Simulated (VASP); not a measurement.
# Band structure of PbO, by element

PbO (space group Pbcm, No. 57), a = 5.715 Å, b = 5.326 Å and c = 4.613 Å. An LDA calculation by VASP (4 × 5 × 5 k-points). The size of the dots shows how much of each state lies on each element, as shares of the weight projected on atoms.

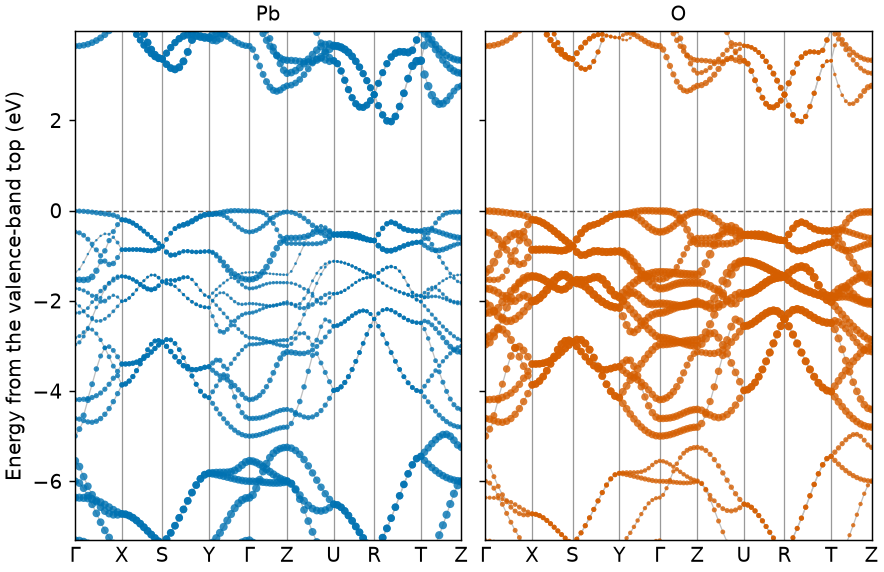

At the valence-band top, between Γ and Y (about 36 % of the way from Γ), 66 % of the weight lies on O and 34 % on Pb. At the conduction-band bottom, between R and T (about 36 % of the way from R), 66 % of the weight lies on Pb and 34 % on O. Along this path the valence-band top lies between Γ and Y (about 36 % of the way from Γ) and the conduction-band bottom between R and T (about 36 % of the way from R). The gap between them is 1.98 eV and indirect; the smallest vertical gap is 2.23 eV, between R and T (about 36 % of the way from R). LDA as a rule gives too small a gap, so the measured one is probably larger. The run leaves out spin–orbit coupling, which for Pb splits and shifts bands noticeably.

The run (VASP, SCF and bands, LDA, PbO, 8 atoms, k-mesh 4×5×5, cutoff 520 eV) took 60 s on 8 MPI ranks of Intel Xeon 6975P-C (Granite Rapids), shared host.
